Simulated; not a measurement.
# N_i (void) (−1) in a 80-atom cell of Al2O3 (R-3c), part 2 of 2

How does the lattice of Al2O3 (R-3c) respond to N_i (void) at charge −1, and which states lie at the filling edge? The model is a cell of 80 host atoms with 1 N put in.

Plane-wave PAW DFT, PBEsol; relaxation and single points of a defect supercell at fixed charge in a uniform background.

So far: The starting structure; Geometry, PBEsol.

### 3. Single point

Level of this step: plane-wave PAW DFT, PBEsol; single point of a charged defect supercell on the structure relaxed with PBEsol; PAW set soft_1.

Defect states can disperse in a cell of this size, so the energy is taken again at a 2×2×2 shifted mesh, on the relaxed structure. This run also reports how far each state near the gap is spread, and the spin density at the nuclei.

The sampling is now a 2×2×2 shifted mesh.

Contents of qm1_M2.point/input.yaml:

```yaml
crystal:
  checkpoint: "../qm1_M2.relax.run"
  host: checkpoint
total_charge: -1
basis:
  ecutwfc: 420
  xc_grid: 2
hamiltonian:
  xc: pbesol
  pseudopotentials: { kind: paw, paw: { folder: soft_1 }, xc_functional: pbe }
kpoints:
  mp_grid: { grid: [2, 2, 2], shift: [0.5, 0.5, 0.5] }
magnetization:
  spin_polarized: true
  initial_magnetization: 2
  spin_locking: { lock_magnetization: hard }
scf:
  occupations: { method: fermi_dirac, width: 0.01 }
  max_iter: 60
output:
  forces: true
  eigenvalues: true
  charged_corrections:
    epsilon: [3.29, 3.29, 3.26]
    static_epsilon: [9.66, 9.66, 11.75]
    defect_position: [0.494839, 0.495925, 0.009237]
  eigenstates: { localisation: true }
  populations: true
  efg: {}
checkpoint:
  read: "../qm1_M2.relax.run"
  write: "../qm1_M2.point.run"
  compress: false
  write_wavefunctions: false
  write_every: 100000
```

Run with:

```sh
$ dft run input.yaml --threads 4 --pin off --max-ram 7536MiB --backend cpu --events-out ev --progress --plain --runs-dir out
```

Numbers of over 12 decimals in the logs are rounded to 6 here.

Output:

```text
[...]
crystal.checkpoint: the structure is that of <dir>, a `relax` run, at its step 6: its result, under pbesol at a charge of -1 e; 81 atoms read, 0 with a starting moment; crystal.structure_sha256 for this input is
[...]
Crystal: 81 atoms, lattice volume = 684.717 Å³
Basis set: ecut = 420 eV, 13355 PW (Γ), exchange–correlation on 144×144×144 points (8 copies of the dense FFT grid, shifted against one another)
Bands: 277, of which v1, the nominal top of the filled ones, is band 195 counted from 1 (194 counted from 0)
Symmetry: 1 space group operations
[...]
k-points: 4 of 8 (time reversal used)
[...]
Starting moments: Σ|m| = 2 μB on 81 of 81 sites; this step starts from the density that it was given
[...]
SCF iter   6: F=-44190.275498 eV  HF=-44190.275498 eV  |F-HF|=2.10e-9  |Δ(HF+E_count)|=   3.05e-8  Δρ=7.31e-7 (↑6.45e-7 ↓7.31e-7)  dr2=1.11e-8  dr2_m=4.45e-10  M=2.000 μB ∫|m|=2.107 μB  ethr=2.56e-11  ⟨swp⟩=6.6  Hψ=9737  notcnv=0
SCF 1 converged in 6 iterations: F = -44190.275498 eV  dr2 = 1.11e-8
[...]
SCF converged after 6 iterations
Stability checked in part: among states of this total moment the steps that led to this state did not find it unstable. No probe was made; neither looks for a lower state of another moment (fixed_total_moment; see scf.lower_state_search)
Magnetization: 2.0000 μB (196.0000 up, 194.0000 down)
Absolute magnetization: 2.1083 μB (∫|ρ↑−ρ↓|, with the PAW one-centre terms)
[...]
Per-site moments (μB) at R_I (Å): [(-0.000628686, 0.762059), (0.0010768, 0.762862), (-4.4416730997117705e-5, 0.764093), [... 78 left out ...]
Free energy (F): -44190.275498 eV
[...]
Internal energy: -44190.275498 eV  (E = F + TS)
E sigma→0 (E₀):  -44190.275498 eV
Fermi energy:    11.199647 (↑ 12.148169, ↓ 11.120714) eV
[...]
--- Forces (eV/Å), atoms counted from 1 ---
  atom   1  Al     0.00181555     0.00287845     0.00540787
  atom   2  Al     0.00016059     0.00140637    -0.00768263
  [... 7 atoms left out ...]
  atom  10  O     -0.00128519     0.00986877    -0.01555589
  [... 1 atom left out ...]
  atom  12  Al    -0.00079401    -0.00020146     0.00016987
  [... 15 atoms left out ...]
  atom  28  O      0.00598150     0.00553154     0.01561720
  [... 7 atoms left out ...]
  atom  36  O      0.00927662    -0.00173526    -0.01509505
  [... 10 atoms left out ...]
  atom  47  O     -0.00922841     0.00185335     0.01417348
  [... 11 atoms left out ...]
  atom  59  O     -0.00654008    -0.00868689    -0.01459773
  [... 3 atoms left out ...]
  atom  63  Al    -0.00073274    -0.00053670     0.00370061
  [... 11 atoms left out ...]
  atom  75  O      0.00262036    -0.00984139     0.01300878
  [... 5 atoms left out ...]
  atom  81  N      0.00033178     0.00180301     0.00007920
  max |Σ_I F_I| component: 4.62e-7 eV/Å
--- PAW observables at the nuclei: V_zz in 10²¹ V/m², potentials from the cell's mean, atoms counted from 1 ---
  atom   1  Al V_zz =    -0.780622   η = 0.3544   by run symmetry: allowed
            electrostatic potential = -1231.528239 V   contact ρ = 10081.762788 e/Å³   contact ρ_s (e/Å³): all electrons -0.023155, valence -0.023435
  [... 16 lines on atoms farther from the defect left out ...]
  atom  10  O  V_zz =    -4.399292   η = 0.6709   by run symmetry: allowed
[...]
atom  12  Al V_zz =    -3.726402   η = 0.0009   by run symmetry: allowed
[...]
atom  28  O  V_zz =    -4.396876   η = 0.6707   by run symmetry: allowed
[...]
atom  36  O  V_zz =    -4.397254   η = 0.6708   by run symmetry: allowed
[...]
atom  47  O  V_zz =    -4.398061   η = 0.6708   by run symmetry: allowed
[...]
atom  59  O  V_zz =    -4.399106   η = 0.6711   by run symmetry: allowed
[...]
atom  63  Al V_zz =    -3.717380   η = 0.0007   by run symmetry: allowed
[...]
atom  75  O  V_zz =    -4.398697   η = 0.6703   by run symmetry: allowed
[...]
atom  81  N  V_zz =   -10.426339   η = 0.0002   by run symmetry: allowed
[...]
F Makov-Payne    = n/a  (the rows are of the electrons' constant alone; dft place-levels tells what screens the charge)
[...]
--- Band table (eV; the first three rows and the last of 8) ---
[...]
[... further k-points left out ...]
--- Löwdin populations: 81 sites ---
  site symbol       q [e]    m [muB]
     0     Al      1.7523    -0.0025
     1     Al      1.7546     0.0014
  [... 7 atoms left out ...]
     9      O      6.7579     0.0812
  [... 1 atom left out ...]
    11     Al      1.7954    -0.0221
  [... 15 atoms left out ...]
    27      O      6.7579     0.0810
  [... 7 atoms left out ...]
    35      O      6.7579     0.0811
  [... 10 atoms left out ...]
    46      O      6.7579     0.0811
  [... 11 atoms left out ...]
    58      O      6.7578     0.0812
  [... 3 atoms left out ...]
    62     Al      1.7954    -0.0221
  [... 11 atoms left out ...]
    74      O      6.7579     0.0809
  [... 5 atoms left out ...]
    80      N      5.4999     1.5299
  spilling = 0.007996 (of n_electrons = 390.000000)
```

Elapsed: 2.3 min, on 4 threads of Arm Neoverse V1, shared host; peak memory 4 GiB; 8.8 min of CPU time.

The column dr2 measures how far the density is from self-consistency, as an energy; F and HF (Harris–Foulkes) agree once it is small.

Under PBEsol at a 2×2×2 shifted mesh the largest force component on this structure is 0.02 eV/Å.

From eigenstates.tsv, first k-point; energies on the run's zero. The participation number counts the atoms that a state is spread over, of 81; bands count from 0.

| spin | band | energy (eV) | occupation | participation | largest share on | share |
| --- | --- | --- | --- | --- | --- | --- |
| down | 188 | 7.476 | 1.00 | 34.5 | O10 | 0.07 |
| down | 189 | 7.476 | 1.00 | 34.5 | O28 | 0.06 |
| down | 190 | 7.569 | 1.00 | 17.4 | O47 | 0.09 |
| down | 191 | 7.631 | 1.00 | 42.7 | O75 | 0.05 |
| down | 192 | 7.631 | 1.00 | 42.7 | O69 | 0.05 |
| down | 193 | 10.011 | 1.00 | 4.7 | N81 | 0.42 |
| down | 194 | 12.193 | 0.00 | 2.6 | N81 | 0.61 |
| down | 195 | 12.193 | 0.00 | 2.6 | N81 | 0.61 |
| down | 196 | 14.064 | 0.00 | 79.0 | O16 | 0.01 |
| down | 197 | 15.548 | 0.00 | 77.9 | O6 | 0.02 |
| down | 198 | 16.522 | 0.00 | 67.1 | Al4 | 0.02 |
| up | 190 | 7.440 | 1.00 | 47.2 | O15 | 0.03 |
| up | 191 | 7.599 | 1.00 | 45.5 | O10 | 0.04 |
| up | 192 | 7.599 | 1.00 | 45.5 | O18 | 0.04 |
| up | 193 | 9.434 | 1.00 | 5.2 | N81 | 0.40 |
| up | 194 | 10.237 | 1.00 | 2.9 | N81 | 0.56 |
| up | 195 | 10.237 | 1.00 | 2.9 | N81 | 0.56 |
| up | 196 | 14.050 | 0.00 | 79.1 | O16 | 0.01 |
| up | 197 | 15.535 | 0.00 | 78.0 | O6 | 0.02 |
| up | 198 | 16.517 | 0.00 | 67.0 | Al4 | 0.02 |
| up | 199 | 16.635 | 0.00 | 57.5 | O6 | 0.03 |
| up | 200 | 16.736 | 0.00 | 70.0 | Al3 | 0.03 |

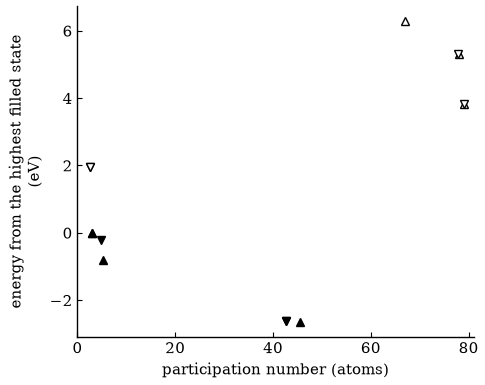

States next to the filling edge at the first k-point: energy against spread. Filled marks are occupied, open marks empty; triangles up and down are the spins.

Under PBEsol at the first k-point of a 2×2×2 shifted mesh, the highest filled state is spin up, spread over 3 of 81 atoms, and the lowest empty one, 1.96 eV above it, is spin down, spread over 3 of 81 atoms.

Löwdin populations of the atoms near the centre, and their excess over far atoms of the same element, which can also hold differences between inequivalent host sites (the log counts sites from 0):

| atom | distance from the centre (Å) | electrons | excess |
| --- | --- | --- | --- |
| N81 | 0.08 | 5.500 | - |
| Al63 | 1.83 | 1.795 | 0.043 |
| Al12 | 1.84 | 1.795 | 0.043 |
| O47 | 2.17 | 6.758 | -0.020 |
| O10 | 2.17 | 6.758 | -0.020 |
| O28 | 2.22 | 6.758 | -0.020 |
| O59 | 2.23 | 6.758 | -0.020 |
| O75 | 2.28 | 6.758 | -0.020 |

The largest moments in the atoms' spheres: N81 1.09, O59 0.08, O10 0.08, O47 0.08, O36 0.08, O28 0.08 μB.

Contact couplings A = (2/3) μ0 ge μB gN μN ρs / (2S h), for each element's most abundant magnetic isotope:

| atom | isotope | distance from the centre (Å) | contact spin density (e/Å³) | A (MHz) |
| --- | --- | --- | --- | --- |
| Al12 | 27Al | 1.84 | -0.350 | -30.2 |
| Al63 | 27Al | 1.83 | -0.350 | -30.2 |
| O59 | 17O | 2.23 | 0.470 | -21.1 |
| O10 | 17O | 2.17 | 0.470 | -21.1 |
| O47 | 17O | 2.17 | 0.470 | -21.1 |
| O36 | 17O | 2.28 | 0.470 | -21.1 |
| O28 | 17O | 2.22 | 0.469 | -21.1 |
| O75 | 17O | 2.28 | 0.468 | -21.0 |
| N81 | 14N | 0.08 | 0.420 | 10.1 |
| Al23 | 27Al | 3.66 | 0.0460 | 4.0 |

From the caveats of place-levels on the PBEsol run of this state at a 2×2×2 shifted mesh, each cut to its opening words:

- charge −1 (2 μB): its displacements don't fall off away from the defect: farther atoms stand 0.02 Å off the host's places

### 4. Summary of results

```json
{
 "charge": "−1",
 "total moment": "2.00 μB, locked in the input",
 "energy over the lowest state of this charge, uncorrected": "1.40 eV",
 "energy gained in the first finished relaxation of this state as set up": "5.80 eV, from the start as set up",
 "largest displacement from the places given at the start": "0.25 Å",
 "neighbours of N81": "Al 1.84, Al 1.84, O 2.23, O 2.23, O 2.23, O 2.23, O 2.23, O 2.23 Å",
 "correction by place-levels, image charge and alignment (PBEsol)": "0.06 eV",
 "highest filled state at the first k-point": "spin up, spread over 3 of 81 atoms",
 "lowest empty state at the first k-point": "1.96 eV above it, spin down, spread over 3 of 81 atoms",
 "largest moment in an atom's sphere": "1.09 μB on N81",
 "largest contact hyperfine coupling": "-30 MHz (27Al, Al12)"
}
```

**Reading.** At charge −1 the cell relaxes by 5.80 eV from its start (a figure that depends in part on that start) in its first finished relaxation; after the last one (PBEsol) atoms stand up to 0.25 Å from the places given at the start; at the first k-point the highest filled state is spread over 3 of 81 atoms and the lowest empty one lies 1.96 eV above it. place-levels (PBEsol) holds charge −1 at 0 μB (lowest) and 2 μB (1.42 eV over the lowest), and puts (0/−1) at 3.33 eV above the valence top, with a gap of 6.04 eV. Another run of this charge, with another spin or start, lies 1.40 eV lower under PBEsol at a 2×2×2 shifted mesh, so this is not the ground state. The energy fell by 5.800 eV from the randomly displaced start; against the sites as typed, O10 ends farthest off, by 0.25 Å, once the mean shift is taken out. Keep in mind: PBEsol makes the gap too small and tends to spread out bound carriers.

[Logs are printed without paths, hosts, clocks, repeated set-up lines and the standing remarks that a program may print on its own settings, such as how far it seeks lower states.]

[Hosts, paths, dates, database ids (printed as entryN), source tags and the programs' standing remarks are cut or masked in the printed files.]

[A defect's name tells the site on which it was built; relaxed atoms can leave that site.]

[For some hosts the program warned that the k-mesh of the response run may be too coarse for force constants and the static dielectric constant; such warnings are not shown here.]
